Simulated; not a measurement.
**Sensitivity of the G0W0 gap of HfS2 (P-3m1)**

A base run on HfS2 (P-3m1), then changed inputs.

Program: an electronic-structure code. Level of theory: G0W0 on PBE, plane waves, PAW; PAW set soft_1. Results are calculated unless marked as measured.

### Step 1. The starting structure

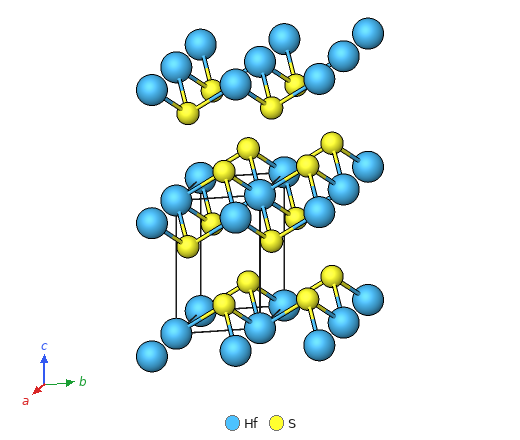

The cell as given, slightly off an axis (hafnium blue, sulfur yellow). 2×2×2 cells are drawn. Bonds to atoms that aren't drawn are left out. Some periodic images of atoms are drawn too.

Geometry: measured lattice cell, ions relaxed with PBE; the structure entry is the Materials Project's. The runs that relaxed it are not among those shown. Spin-orbit coupling is left out unless a step names it.

### Step 2. The base run: 6×6×2 mesh, 199 empty bands, screening to 120 eV, PAW set soft_1 files

G0W0 replaces the xc potential by the self-energy, built once from these orbitals. Only a window of levels is corrected, while the sums run over the empty bands that the input names. This step takes PAW set soft_1 files.

Contents of input.yaml:

```yaml
crystal:
  lattice:
    - [3.635, 0.0, 0.0]
    - [-1.8175, 3.148002, 0.0]
    - [0.0, 0.0, 5.85]
  atoms:
    - { symbol: Hf, position: [0.0, 0.0, 0.0] }
    - { symbol: S, position: [0.6666666667, 0.3333333333, 0.753059903] }
    - { symbol: S, position: [0.3333333333, 0.6666666667, 0.246940097] }
kpoints:
  mp_grid: { grid: [6, 6, 2] }
hamiltonian:
  xc: pbe
  pseudopotentials: { kind: paw, paw: { folder: soft_1 } }
scf:
  occupations: { method: fixed }
gw:
  n_empty_bands: 199
  ecut_chi: 120
  qp_bands: [v2, c2]
  qp_kpoints: band_edges
  screening: { model: contour_deformation }
```

The run is started by

```sh
$ dft run input.yaml --threads 3 --pin off --max-ram 92160MiB --backend cuda --events-out ev --progress --plain --runs-dir out --devices 1 --max-vram 13GiB
```

Numbers of over 12 decimals in the logs are rounded to 6 here.

The program printed:

```text
GPUs: using 1 of 1 available (devices: 1).
Engine: dft, x86_64-unknown-linux-gnu
Pseudopotentials: kind: paw
Pseudopotential: Hf, paw, valence charge 26, recommended cutoff 420 eV (normal), soft_1/Hf.paw
Pseudopotential: S, paw, valence charge 6, recommended cutoff 420 eV (normal), soft_1/S.paw
Functional definition: PBE
  parameter kappa = 0.804
  parameter beta = 0.066725
  exchange = pbe_x(kappa = kappa, mu = beta*pi^2/3)
  correlation = pbe_c(beta = beta)
device memory: the entry about to start is reckoned to put 0.6 GiB on a device that reports 57.0 GiB free (of which the cap on the GPU budget leaves the run 13.0 GiB)
GPU FFT provider: cuFFT
GPU libraries: cuBLAS 13.8.2, cuFFT 12.4.0, cuSOLVER 12.3.4
Crystal: 3 atoms, lattice volume = 66.941 Å³
Basis set: ecut = 420 eV, 1315 PW (Γ)
Bands: 23, of which v1, the nominal top of the filled ones, is band 19 counted from 1 (18 counted from 0)
Symmetry: 12 space group operations
Space group: P-3m1 (ITA 164), of the structure as read, at distance tolerance 4.1e-5 Å
k-points: 14 of 72
Non-local potential: Hf, projectors of the file, l = 0: 3, l = 1: 2, l = 2: 2, l = 3: 3
Non-local potential: S, projectors of the file, l = 0: 2, l = 1: 2, l = 2: 1
PAW form: soft (Blöchl's): semilocal exchange-correlation on the pseudo side does not see the compensation charge
PAW one-centre angular grid: Hf, 590 points (default); XC on 64 Gauss nodes
PAW one-centre angular grid: S, 110 points (default); XC on 64 Gauss nodes
Initial density: superposition of atomic densities (chi_scale 0.1, normalization cell, long waves kept (reshape's long-wave potential 0.07 eV rms))
Initial wavefunctions: pseudopotential atomic-orbital guess
GPU buffer pool allocated for 25000 grid points (all kernels)
GPU transforms: local potential and band sums: pruned to the plane-wave sphere, on 25×25×40
Functional: x = pbe(κ = 0.804, μ = 0.219515), c = pbe(β = 0.066725)
SCF iter   1: F=—  HF=-17532.458679 eV  |F-HF|=—  |Δ(HF+E_count)|=         —  Δρ=5.92e-2  dr2=6.72e0  ethr=3.10e-3  ⟨swp⟩=4.1  Hψ=1289  notcnv=0  defer=24
preconditioner: auto → Resta (q_TF=auto, 2.483 Å⁻¹)  ε∞=5.0  [insulator: Δε(μ)=0.495 eV  Ē_g=12.359 eV  n_scr=22 (ndim 8)  ℏωp=24.9 eV  f_vac=0.023  ε∞_Penn≈5.0]
SCF iter   2: F=—  HF=-17531.177485 eV  |F-HF|=—  |Δ(HF+E_count)|=    1.28e0  Δρ=2.39e-2  dr2=6.18e-1  ethr=3.10e-3  ⟨swp⟩=3.1  Hψ=712  notcnv=0  defer=23
SCF iter   3: F=—  HF=-17531.016280 eV  |F-HF|=—  |Δ(HF+E_count)|=   1.61e-1  Δρ=1.17e-2  dr2=1.28e-1  ethr=1.63e-3  ⟨swp⟩=2.0  Hψ=562  notcnv=0  defer=25
SCF iter   4: F=—  HF=-17530.992235 eV  |F-HF|=—  |Δ(HF+E_count)|=   2.40e-2  Δρ=5.55e-3  dr2=2.09e-2  ethr=3.37e-4  ⟨swp⟩=2.1  Hψ=620  notcnv=0  defer=25
[...]
E_nonlocal   = 130.035936
  E_hartree    = 4475.219262
  E_xc         = -443.960151
  E_vxc        = -419.650189  (∫ρ·V_xc dr)
  E_paw        = -8914.755482  (= ΣΔE_a)
  E_vpaw       = -78.717776  (= ΣTr[D̂ρ^β])
  E_aug_tail   = 0.000081  (compensation charges beyond the density's cutoff)
  E_ewald      = -3964.426145
  E_smearing   = -0.000000  (= −TS)
  E_closure    = -0.000000  (closes the sum)
  Σ components = -17530.995781   (vs F -17530.995781, Δ=0.00e0)
--- Band table (eV; the first three rows and the last of 14) ---
  k-point 0: bands = [... 15 lower, 5.6917, 8.4053, 8.4053, 8.5540, 10.4413, 10.4413, 11.0640, 13.8296]
  k-point 1: bands = [... 15 lower, 5.7360, 6.6571, 8.2602, 8.2602, 10.3945, 10.3945, 11.3203, 14.2904]
  k-point 2: bands = [... 15 lower, 5.8466, 6.8249, 7.7924, 8.4302, 10.3276, 11.1826, 11.5152, 13.5063]
  k-point 13: bands = [... 15 lower, 4.7686, 6.2586, 6.6855, 6.6855, 11.2402, 11.7938, 11.7938, 14.7196]
--- G₀W₀: contour deformation, 7 samples at zero and on the imaginary axis and 1 off it, 72 q-points, 199 empty bands' worth ---
  eigenvalues of the whole cell's RPA ε∞ on this k-mesh (on a slab, of 1 + 4πα/V) = 5.1684, 11.4919, 11.4919; static W/v taken at q = 0 is 0.126053
  bands read: the sum over 218 bands ends inside a degenerate multiplet in 2 slots, whose members it reads at an even weight; the widest, k=1: bands 218 to 219 (counted from 1) at 1/2 each
  gw.qp_kpoints: band_edges: 11 of 14 stored k-points solved, in 1 pass; an edge of the gap read off the rows below is read off those points alone
    valence top: of the k-points left out ik 8 came nearest to being solved in a further pass, in band 19 (counted from 1, as in the quasiparticle table): it holds the edge there only if its correction is more favourable than any solved in that band by at least 0.630 eV; those differ by 0.105 eV
    conduction bottom: of the k-points left out ik 11 came nearest to being solved in a further pass, in band 20 (counted from 1, as in the quasiparticle table): it holds the edge there only if its correction is more favourable than any solved in that band by at least 0.858 eV; those differ by 0.136 eV
    ik  band        ε_KS         Σx   Σc(E_QP)       V_xc       Z   E_QP_lin       E_QP  E_QP is
     0    18      8.4053   -18.6711     1.7451   -16.3910  0.7491     7.8651     7.8704  root
     0    19      8.5540   -18.4994     1.8720   -16.0860  0.7411     8.0065     8.0126  root
     0    20     10.4413   -10.8139    -4.6720   -15.9376  0.7540    10.8978    10.8930  root
     0    21     10.4413   -10.8139    -4.6720   -15.9376  0.7540    10.8978    10.8930  root
     1    18      8.2602   -18.5609     1.7991   -16.2173  0.7475     7.7099     7.7157  root
     1    19      8.2602   -18.5609     1.7991   -16.2173  0.7475     7.7099     7.7157  root
     1    20     10.3945   -10.7087    -4.6542   -15.8077  0.7549    10.8439    10.8393  root
     1    21     10.3945   -10.7087    -4.6542   -15.8077  0.7549    10.8439    10.8393  root
[...]
13    18      6.6855   -18.6961     2.5716   -15.6038  0.7073     6.1597     6.1649  root
    13    19      6.6855   -18.6961     2.5716   -15.6038  0.7073     6.1597     6.1649  root
    13    20     11.2402   -10.4956    -5.1798   -16.1276  0.7417    11.6980    11.6924  root
    13    21     11.7938   -10.5065    -5.1623   -16.0877  0.7295    12.2179    12.2127  root
[key lines of the parts left out:]
SCF converged after 9 iterations
Free energy (F): -17530.995781 eV
Fermi energy:    8.554015 eV
```

Run time: 17 s. Hardware: 1 × NVIDIA H100 80GB HBM3 (shared by 6 runs) with 3 threads of AMD EPYC 7R13 (Zen 3), shared host; peak memory 1.2 GiB.

The column dr2 measures how far the density is from self-consistency, as an energy; F and HF (Harris–Foulkes) agree once it is small.

This step gave:

| Property | Result |
| --- | --- |
| bands summed | 218 |
| RPA ε∞ on this mesh (eigenvalues) | 5.168, 11.49, 11.49 |
| plane waves in the screening matrix | 197 |
| q-points in the mesh | 72 |
| G0W0 gap on the mesh | 1.859 eV |
| k of the valence top | 0, 0, 0 |
| k of the conduction bottom | 0, -0.5, -0.5 |
| starting gap on the mesh | 0.9872 eV |
| Z at the valence top | 0.7411 |
| Z at the conduction bottom | 0.7614 |
| least direct G0W0 gap on the computed points | 2.827 eV |

The gap on the mesh goes from 0.99 eV to 1.86 eV, a correction of +0.87 eV. Between the two edge states, bare exchange in place of the xc potential would open the gap by 6.81 eV, and correlation takes back 5.93 eV.

### Step 3. Variant: wavefunction cutoff

input.yaml, as its differences from that of step 2:

```diff
@@ -17,4 +17,4 @@
 gw:
-  n_empty_bands: 199
-  ecut_chi: 120
+  n_empty_bands: 152
+  ecut_chi: 100
   qp_bands: [v2, c2]
@@ -22 +22,3 @@
   screening: { model: contour_deformation }
+basis:
+  ecutwfc: 300
```

The program printed:

```text
Warning: basis.ecutwfc = 300 eV is below the records' recommended 420 eV, and the density's cutoff is lower with it unless basis.ecutrho_ratio is high enough to keep the records' density cutoff: compare with a run at a higher cutoff
GPUs: using 1 of 1 available (devices: 1).
[...]
GPU FFT provider: cuFFT
GPU libraries: cuBLAS 13.8.2, cuFFT 12.4.0, cuSOLVER 12.3.4
Crystal: 3 atoms, lattice volume = 66.941 Å³
Basis set: ecut = 300 eV, 785 PW (Γ)
Bands: 23, of which v1, the nominal top of the filled ones, is band 19 counted from 1 (18 counted from 0)
[... 1 set-up line as in the run before ...]
[...]
k-points: 14 of 72
[...]
GPU buffer pool allocated for 20736 grid points (all kernels)
[...]
SCF iter   1: F=—  HF=-17532.298802 eV  |F-HF|=—  |Δ(HF+E_count)|=         —  Δρ=5.85e-2  dr2=6.59e0  ethr=3.10e-3  ⟨swp⟩=4.9  Hψ=1255  notcnv=0  defer=23
[...]
SCF iter   9: F=-17530.856582 eV  HF=-17530.856582 eV  |F-HF|=5.54e-8  |Δ(HF+E_count)|=   1.19e-6  Δρ=6.46e-6  dr2=3.60e-8  ethr=2.63e-10  ⟨swp⟩=6.9  Hψ=1191  notcnv=0
SCF 1 converged in 9 iterations: F = -17530.856582 eV  dr2 = 3.60e-8
[...]
NSCF: frozen V_eff on 14 k-points, pencils in batches of 32, up to order 92
[...]
NSCF: frozen V_eff on 14 k-points
G₀W₀ screening: q 1/14
[... further progress lines ...]
SCF converged after 9 iterations
Free energy (F): -17530.856582 eV
[...]
Internal energy: -17530.856582 eV  (E = F + TS)
E sigma→0 (E₀):  -17530.856582 eV
Fermi energy:    8.569324 eV
[...]
--- Band table (eV; the first three rows and the last of 14) ---
  k-point 0: bands = [... 15 lower, 5.6830, 8.4195, 8.4195, 8.5693, 10.4274, 10.4274, 11.0524, 13.8239]
  k-point 1: bands = [... 15 lower, 5.7269, 6.6642, 8.2686, 8.2686, 10.3811, 10.3811, 11.3122, 14.2802]
  k-point 2: bands = [... 15 lower, 5.8385, 6.8281, 7.7969, 8.4379, 10.3191, 11.1761, 11.5112, 13.5188]
  k-point 13: bands = [... 15 lower, 4.7613, 6.2532, 6.6818, 6.6818, 11.2318, 11.7889, 11.7889, 14.7238]
[...]
0    18      8.4195   -18.5875     1.8141   -16.3302  0.7501     7.9728     7.9763  root
     0    19      8.5693   -18.4276     1.9425   -16.0326  0.7420     8.1127     8.1169  root
     0    20     10.4274   -10.8372    -4.4444   -15.9545  0.7559    11.1113    11.1001  root
     0    21     10.4274   -10.8372    -4.4444   -15.9545  0.7559    11.1113    11.1001  root
     1    18      8.2686   -18.4870     1.8691   -16.1646  0.7485     7.8115     7.8154  root
     1    19      8.2686   -18.4870     1.8691   -16.1646  0.7485     7.8115     7.8154  root
     1    20     10.3811   -10.7321    -4.4304   -15.8253  0.7568    11.0547    11.0440  root
     1    21     10.3811   -10.7321    -4.4304   -15.8253  0.7568    11.0547    11.0440  root
[...]
13    18      6.6818   -18.6842     2.6772   -15.5986  0.7084     6.2707     6.2734  root
    13    19      6.6818   -18.6842     2.6772   -15.5986  0.7084     6.2707     6.2734  root
    13    20     11.2318   -10.5055    -4.9664   -16.1452  0.7434    11.9184    11.9051  root
    13    21     11.7889   -10.5138    -4.9694   -16.1013  0.7312    12.4194    12.4071  root
```

The job ended after 11 s (1 × NVIDIA H100 80GB HBM3 (shared by 6 runs) with 3 threads; peak memory 1.1 GiB).

The G0W0 gap on the mesh is 1.913 eV.

Against the base:

| setting | base | variant |
| --- | --- | --- |
| empty bands | 199 | 152 |
| screening cutoff (eV) | 120 | 100 |
| typed cutoff | - | 300 |

| quantity | variant | base |
| --- | --- | --- |
| starting gap on the mesh | 0.964 | 0.987 |
| G0W0 gap on the mesh | 1.913 | 1.859 |
| least direct G0W0 gap on the computed points | 2.910 | 2.827 |
| Z at the valence top | 0.742 | 0.741 |
| Z at the conduction bottom | 0.763 | 0.761 |

### Step 4. Variant: wider window of levels

input.yaml, as its differences from that of step 3:

```diff
@@ -19,6 +19,4 @@
   ecut_chi: 100
-  qp_bands: [v2, c2]
-  qp_kpoints: band_edges
+  qp_bands: [v8, c6]
+  qp_kpoints: [[0, 0, 0]]
   screening: { model: contour_deformation }
-basis:
-  ecutwfc: 300
```

The program printed:

```text
GPUs: using 1 of 1 available (devices: 1).
[...]
GPU FFT provider: cuFFT
GPU libraries: cuBLAS 13.8.2, cuFFT 12.4.0, cuSOLVER 12.3.4
Crystal: 3 atoms, lattice volume = 66.941 Å³
Basis set: ecut = 420 eV, 1315 PW (Γ)
Bands: 23, of which v1, the nominal top of the filled ones, is band 19 counted from 1 (18 counted from 0)
[... 1 set-up line as in the run before ...]
[...]
k-points: 14 of 72
[...]
GPU buffer pool allocated for 25000 grid points (all kernels)
[...]
SCF iter   1: F=—  HF=-17532.458679 eV  |F-HF|=—  |Δ(HF+E_count)|=         —  Δρ=5.92e-2  dr2=6.72e0  ethr=3.10e-3  ⟨swp⟩=4.1  Hψ=1289  notcnv=0  defer=24
[...]
SCF iter   9: F=-17530.995781 eV  HF=-17530.995781 eV  |F-HF|=1.44e-7  |Δ(HF+E_count)|=   1.60e-6  Δρ=8.57e-6  dr2=6.68e-8  ethr=2.63e-10  ⟨swp⟩=7.4  Hψ=1464  notcnv=0
SCF 1 converged in 9 iterations: F = -17530.995781 eV  dr2 = 6.68e-8
[...]
G₀W₀ screening: q 1/14
[... further progress lines ...]
SCF converged after 9 iterations
Free energy (F): -17530.995781 eV
[...]
Internal energy: -17530.995781 eV  (E = F + TS)
E sigma→0 (E₀):  -17530.995781 eV
Fermi energy:    8.554015 eV
[...]
--- Band table (eV; the first three rows and the last of 14) ---
  k-point 0: bands = [... 15 lower, 5.6917, 8.4053, 8.4053, 8.5540, 10.4413, 10.4413, 11.0640, 13.8296]
  k-point 1: bands = [... 15 lower, 5.7360, 6.6571, 8.2602, 8.2602, 10.3945, 10.3945, 11.3203, 14.2904]
  k-point 2: bands = [... 15 lower, 5.8466, 6.8249, 7.7924, 8.4302, 10.3276, 11.1826, 11.5152, 13.5063]
  k-point 13: bands = [... 15 lower, 4.7686, 6.2586, 6.6855, 6.6855, 11.2402, 11.7938, 11.7938, 14.7196]
[...]
`?` marks the rows in doubt; gw_qp.tsv's column doubts and the gw_qp event give each row's grounds
[...]
0    12     -3.4821   -81.9464    13.3057   -65.7742  0.6632    -6.9137    -6.3486  root ?
     0    13     -2.7228   -35.6272     8.1915   -26.5472  0.6549    -3.6392    -3.6113  root
     0    14      3.7072   -17.4730     3.9242   -13.0551  0.6813     3.2067     3.2137  root
     0    15      5.6917   -18.7553     2.7965   -15.5098  0.7139     5.2384     5.2428  root
     0    16      5.6917   -18.7553     2.7965   -15.5098  0.7139     5.2384     5.2428  root
     0    17      8.4053   -18.6711     1.8366   -16.3910  0.7502     7.9584     7.9619  root
     0    18      8.4053   -18.6711     1.8366   -16.3910  0.7502     7.9584     7.9619  root
     0    19      8.5540   -18.4994     1.9602   -16.0860  0.7422     8.0967     8.1009  root
     0    20     10.4413   -10.8139    -4.6083   -15.9376  0.7549    10.9630    10.9567  root
     0    21     10.4413   -10.8139    -4.6083   -15.9376  0.7549    10.9630    10.9567  root
     0    22     11.0640   -10.1635    -4.8981   -15.5491  0.7388    11.5586    11.5515  root
     0    23     13.8296   -11.6327    -4.5844   -16.8542  0.7431    14.4773    14.4666  root
     0    24     13.8296   -11.6327    -4.5844   -16.8542  0.7431    14.4773    14.4666  root
     0    25     13.9769    -7.5295    -4.6656   -12.4678  0.7737    14.2507    14.2496  root
```

Wall time 20 s (1 × NVIDIA H100 80GB HBM3 (shared by 6 runs) with 3 threads); peak memory 1.1 GiB.

Absolute levels on the run's own zero. QP, by row:

| k index | band | KS (eV) | Sigma_x (eV) | Sigma_c (eV) | Vxc (eV) | Z | QP linearised (eV) | QP (eV) | source | doubts |
| --- | --- | --- | --- | --- | --- | --- | --- | --- | --- | --- |
| 0 | 12 | -3.482 | -81.95 | 13.31 | -65.77 | 0.6632 | -6.914 | -6.349 | root | energies_apart,sigma_c_rises |
| 0 | 13 | -2.723 | -35.63 | 8.191 | -26.55 | 0.6549 | -3.639 | -3.611 | root |  |
| 0 | 14 | 3.707 | -17.47 | 3.924 | -13.06 | 0.6813 | 3.207 | 3.214 | root |  |
| 0 | 15 | 5.692 | -18.76 | 2.796 | -15.51 | 0.7139 | 5.238 | 5.243 | root |  |
| 0 | 16 | 5.692 | -18.76 | 2.796 | -15.51 | 0.7139 | 5.238 | 5.243 | root |  |
| 0 | 17 | 8.405 | -18.67 | 1.837 | -16.39 | 0.7502 | 7.958 | 7.962 | root |  |
| 0 | 18 | 8.405 | -18.67 | 1.837 | -16.39 | 0.7502 | 7.958 | 7.962 | root |  |
| 0 | 19 | 8.554 | -18.5 | 1.96 | -16.09 | 0.7422 | 8.097 | 8.101 | root |  |
| 0 | 20 | 10.44 | -10.81 | -4.608 | -15.94 | 0.7549 | 10.96 | 10.96 | root |  |
| 0 | 21 | 10.44 | -10.81 | -4.608 | -15.94 | 0.7549 | 10.96 | 10.96 | root |  |
| 0 | 22 | 11.06 | -10.16 | -4.898 | -15.55 | 0.7388 | 11.56 | 11.55 | root |  |
| 0 | 23 | 13.83 | -11.63 | -4.584 | -16.85 | 0.7431 | 14.48 | 14.47 | root |  |
| 0 | 24 | 13.83 | -11.63 | -4.584 | -16.85 | 0.7431 | 14.48 | 14.47 | root |  |
| 0 | 25 | 13.98 | -7.529 | -4.666 | -12.47 | 0.7737 | 14.25 | 14.25 | root |  |

Against the base:

| setting | base | variant |
| --- | --- | --- |
| empty bands | 199 | 152 |
| screening cutoff (eV) | 120 | 100 |
| levels asked | v2 to c2 | v8 to c6 |
| points asked | band edges | [[0, 0, 0]] |

### Step 5. What came out

- base: 1.86 eV, 17 s
- wavefunction cutoff: 1.91 eV, 11 s
- wider window of levels: direct gap at the listed points 2.86 eV, 20 s

What this shows: Wavefunction cutoff: the gap moves by +0.05 eV (the plane-wave cutoff goes from 420 to 300 eV). The variant differs from the base in empty bands, screening cutoff and typed cutoff together, so the change can't be laid to one of them. Wider window of levels: only the listed points were computed; the least direct gap there is 2.86 eV, with empty bands, screening cutoff, levels asked and points asked changed against the base. All runs here use a coarse mesh and modest cutoffs; they test settings and are not final values. The 6×6×2 mesh is coarse for this cell (its supercell is 12 Å along the shortest edge). The RPA ε∞ on it, from the PBE start, is 5.17 and 11.49; such meshes misread the long-range screening, most where the gap is narrow. The many-body steps are scalar-relativistic: spin-orbit coupling is not in them.

[Paths, hosts, dates, memory and timing lines, banners, echoed tables and standing remarks are left out of the program output.]

[Logs are printed without paths, hosts, clocks, repeated set-up lines and the standing remarks that a program may print on its own settings, such as how far it seeks lower states.]

[Runs of the session that timed out or met a known fault of the program may be left out.]

[Cells called generated may have been cut or substituted from an entry of the Crystallography Open Database or the Materials Project.]

[Hosts, paths, dates, database ids (printed as entryN), source tags and the programs' standing remarks are cut or masked in the printed files.]
